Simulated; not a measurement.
# CH₅NO₃W: one molecule under many settings, part 2 of 2

Gaussian basis; the settings change from run to run. The steps go on from the part before.

**9. BHLYP/def2-mTZVPP**

Options: D3(BJ) with three-body dispersion, high accuracy, the search for lower states set to light.

in.yaml reads:

```yaml
crystal:
  periodic: [false, false, false]
  atoms:
    - {symbol: C, position_ang: [0.363716, -1.726156, -0.791131]}
    - {symbol: N, position_ang: [0.086792, -0.393082, -0.387857]}
    - {symbol: W, position_ang: [-0.190434, 0.866444, 0.790531]}
    - {symbol: O, position_ang: [-0.085858, 0.191766, 2.358698]}
    - {symbol: O, position_ang: [1.144337, 2.197336, 0.583016]}
    - {symbol: O, position_ang: [-1.927367, 1.578454, 0.521731]}
    - {symbol: H, position_ang: [1.283568, -1.759934, -1.384006]}
    - {symbol: H, position_ang: [-0.446683, -2.108562, -1.420248]}
    - {symbol: H, position_ang: [0.480279, -2.393999, 0.069442]}
    - {symbol: H, position_ang: [1.787310, 2.205378, -0.127411]}
    - {symbol: H, position_ang: [-2.495671, 1.342364, -0.212774]}
basis:
  gaussian: {orbitals: def2-mTZVPP}
hamiltonian: {xc: {name: BHLYP}, dispersion: d3bjatm}
accuracy: high
scf: {lower_state_search: light}
output: {forces: true}
```

Command:

```console
$ dft run in.yaml --threads 4 --pin off --events-out ev --progress --plain --max-ram 11315MiB
```

Standard output:

```text
Functional definition: BHLYP
  name "BHLYP"
  cite "Becke, J. Chem. Phys. 98, 1372 (1993) doi:10.1063/1.464304"
  cite "Becke, Phys. Rev. A 38, 3098 (1988) doi:10.1103/PhysRevA.38.3098"
  cite "Lee, Yang & Parr, Phys. Rev. B 37, 785 (1988) doi:10.1103/PhysRevB.37.785"
  parameter a = 0.5
  exchange = (1 - a)*b88_x + a*exact_x
  correlation = lyp_c
3609 factors; integrals over basis functions are off by at most 1.3e-8 eV
mean field evaluation 1: about -10554.3267 eV, gradient 1.1e2 eV
mean field evaluation 2: about -10472.9889 eV, gradient 2.4e2 eV
mean field evaluation 4: about -10572.9307 eV, gradient 1.7e1 eV
mean field evaluation 8: about -10573.4100 eV, gradient 5.1e-1 eV
mean field evaluation 16: about -10573.4814 eV, gradient 7.8e-4 eV
mean field -10573.48143476 eV, -388.5682757644 hartree, gradient 2.6e-8 eV, S^2 0.000000; 0 other end points of the search recorded, 0 dependent functions left out
the calculation of the forces begins
reference -10573.48146628 eV, -388.5682769226 hartree; 28, 28 occupied and 148, 148 virtual orbitals, 3609 factors
Total energy: -10573.85664461 eV, -388.5820644718 hartree
Atom 0 at     0.363716    -1.726156    -0.791131 Å, force     0.070003    -0.341357    -0.043648 eV/Å
Atom 1 at     0.086792    -0.393082    -0.387857 Å, force    -0.034624     0.172691     0.019044 eV/Å
Atom 2 at    -0.190434     0.866444     0.790531 Å, force     0.103648    -0.534096     0.066968 eV/Å
Atom 3 at    -0.085858     0.191766     2.358698 Å, force    -0.009975     0.060910    -0.094493 eV/Å
Atom 4 at     1.144337     2.197336     0.583016 Å, force     0.426269     0.165683    -0.323466 eV/Å
Atom 5 at    -1.927367     1.578454     0.521731 Å, force    -0.443338    -0.010129    -0.340913 eV/Å
Atom 6 at     1.283568    -1.759934    -1.384006 Å, force    -0.238587     0.037295     0.162508 eV/Å
Atom 7 at    -0.446683    -2.108562    -1.420248 Å, force     0.198560     0.125828     0.171866 eV/Å
Atom 8 at     0.480279    -2.393999     0.069442 Å, force    -0.035204     0.196578    -0.213405 eV/Å
Atom 9 at     1.787310     2.205378    -0.127411 Å, force    -0.262201     0.014208     0.292732 eV/Å
Atom 10 at    -2.495671     1.342364    -0.212774 Å, force     0.225449     0.112389     0.302808 eV/Å
Dipole moment:     0.053301    -0.172168    -0.924992 e Å
```

Run time: 12 s. Hardware: 4 threads of Arm Neoverse V2, shared host; peak memory 1 GiB.

Largest force 0.560 eV/Å, dipole 4.53 D.

**10. r2SCAN0/def2-TZVPD**

Set apart from the defaults: atoms shaken by 0.08 Å, the search for lower states set to off.

in.yaml reads:

```yaml
crystal:
  periodic: [false, false, false]
  atoms:
    - {symbol: C, position_ang: [0.325999, -1.822817, -0.736055]}
    - {symbol: N, position_ang: [0.006473, -0.427443, -0.378678]}
    - {symbol: W, position_ang: [-0.187611, 0.798517, 0.743216]}
    - {symbol: O, position_ang: [-0.028210, 0.073366, 2.410916]}
    - {symbol: O, position_ang: [1.191287, 2.246585, 0.514206]}
    - {symbol: O, position_ang: [-2.019929, 1.583970, 0.530644]}
    - {symbol: H, position_ang: [1.291236, -1.786004, -1.389589]}
    - {symbol: H, position_ang: [-0.479485, -2.151439, -1.462653]}
    - {symbol: H, position_ang: [0.445034, -2.261692, 0.125677]}
    - {symbol: H, position_ang: [1.846048, 2.186491, -0.122078]}
    - {symbol: H, position_ang: [-2.581826, 1.277680, -0.314984]}
basis:
  gaussian: {orbitals: def2-TZVPD}
hamiltonian: {xc: {name: r2SCAN0}}
scf: {lower_state_search: off}
output: {forces: true}
```

Same command.

Standard output:

```text
Functional definition: r2SCAN0
  name "r2SCAN0"
  cite "Bursch, Neugebauer, Ehlert & Grimme, J. Chem. Phys. 156, 134105 (2022) doi:10.1063/5.0086040"
  cite "Furness, Kaplan, Ning, Perdew & Sun, J. Phys. Chem. Lett. 11, 8208 (2020) doi:10.1021/acs.jpclett.0c02405"
  cite "Furness, Kaplan, Ning, Perdew & Sun, J. Phys. Chem. Lett. 11, 9248 (2020) doi:10.1021/acs.jpclett.0c03077"
  parent r2scan
  parameter a = 0.25
  parameter k0 = 0.174
  parameter k1 = 0.065
  parameter a1 = 4.9479
  exchange = (1 - a)*r2scan_x(k0 = k0, k1 = k1, a1 = a1) + a*exact_x
  correlation = r2scan_c
these checks for a lower state are left out or cut short: stability, starts, cluster_reference, orbital_swaps, neighbouring_geometries, increment
1576 factors; their error is unknown
mean field evaluation 1: about -10551.8928 eV, gradient 1.2e2 eV
mean field evaluation 2: about -10364.6044 eV, gradient 3.2e2 eV
mean field evaluation 4: about -10572.1446 eV, gradient 4.5e1 eV
mean field evaluation 8: about -10575.6255 eV, gradient 5.6e-1 eV
mean field evaluation 16: about -10575.6567 eV, gradient 9.4e-4 eV
mean field -10575.65667751 eV, -388.6482144609 hartree, gradient 9.4e-6 eV, S^2 0.000000; 0 other end points of the search recorded, 0 dependent functions left out
the calculation of the forces begins
reference -10575.65669690 eV, -388.6482151737 hartree; 28, 28 occupied and 254, 254 virtual orbitals, 1576 factors
Total energy: -10575.65669690 eV, -388.6482151737 hartree
Atom 0 at     0.325999    -1.822817    -0.736055 Å, force    -0.124021     4.419119    -6.718334 eV/Å
Atom 1 at     0.006473    -0.427443    -0.378678 Å, force     0.944297    -3.273095    -2.503472 eV/Å
Atom 2 at    -0.187611     0.798517     0.743216 Å, force    -0.832991     3.760690     6.683014 eV/Å
Atom 3 at    -0.028210     0.073366     2.410916 Å, force    -0.403144     1.881568    -4.825590 eV/Å
Atom 4 at     1.191287     2.246585     0.514206 Å, force    -3.510588    -1.884057     1.908903 eV/Å
Atom 5 at    -2.019929     1.583970     0.530644 Å, force     0.161693    -2.176326    -2.970905 eV/Å
Atom 6 at     1.291236    -1.786004    -1.389589 Å, force    -1.578829    -0.251482     1.435585 eV/Å
Atom 7 at    -0.479485    -2.151439    -1.462653 Å, force     0.887074    -0.149622     1.382889 eV/Å
Atom 8 at     0.445034    -2.261692     0.125677 Å, force     0.510326    -3.265039     4.199796 eV/Å
Atom 9 at     1.846048     2.186491    -0.122078 Å, force     1.778313    -0.174298    -1.782169 eV/Å
Atom 10 at    -2.581826     1.277680    -0.314984 Å, force     2.167869     1.112542     3.190285 eV/Å
Dipole moment:     0.086425    -0.402887    -1.114751 e Å
Checks for a lower state left out: stability, starts, cluster_reference, orbital_swaps, neighbouring_geometries, increment
```

It took 8.5 s on 4 threads of Arm Neoverse V2, shared host; peak memory 0.93 GiB.

Largest force 8.042 eV/Å, dipole 5.71 D.

**11. All runs side by side**

| level | charge | multiplicity | geometry | functions | energy (eV) | time |
| --- | --- | --- | --- | --- | --- | --- |
| RPA/def2-TZVPP | 0 | 3 | relaxed, point charge | 281 | -10559.611 | 2.7 min |
| r2SCANh/def2-mTZVP | -1 | 2 | relaxed | 161 | -10576.760 | 9.5 s |
| revPBE/def2-mTZVPP | 0 | 3 | relaxed | 176 | -10578.582 | 25 s |
| RPBE/def2-TZVPP | 0 | 1 | shaken | 281 | -10577.120 | 3.5 s |
| B97M-V/def2-TZVP | -1 | 2 | relaxed | 225 | -10580.930 | 2.7 min |
| PBEsol/def2-TZVP | 0 | 1 | shaken | 225 | -10542.286 | 2.2 s |
| PBE-QIDH/def2-mTZVPP | 0 | 1 | relaxed | 176 | -10565.981 | 4.7 s |
| BHLYP/def2-mTZVPP | 0 | 1 | relaxed | 176 | -10573.857 | 12 s |
| r2SCAN0/def2-TZVPD | 0 | 1 | shaken | 282 | -10575.657 | 8.5 s |

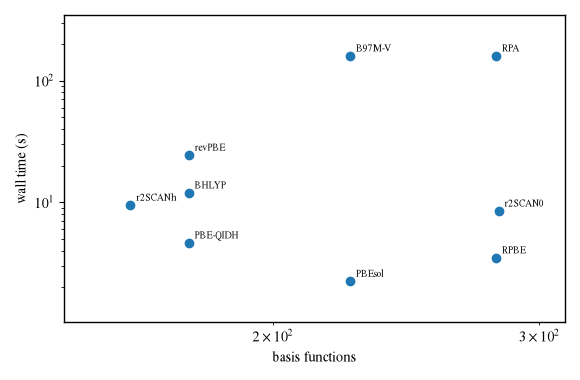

Wall time against the number of basis functions (shared host).

**12. What came out**

This closing draws on all 2 parts.

| quantity | value |
| --- | --- |
| runs | 9 |
| quickest | PBEsol/def2-TZVP, 2.2 s |
| slowest | RPA/def2-TZVPP, 2.7 min |
| spread of total energies, same state and geometry | 7.9 eV |

In words: RPA/def2-TZVPP took 71 times as long as PBEsol/def2-TZVP. The jobs differ in tasks and options as well as level. Total energies at one charge and spin differ by 8 eV between levels, so only differences within one level mean anything. At the PBE0-D4/def2-TZVP geometry and in the same state, the sound runs without point charges leave forces up to 0.56 eV/Å (BHLYP/def2-mTZVPP), against 59.1 eV/Å where the atoms were moved.
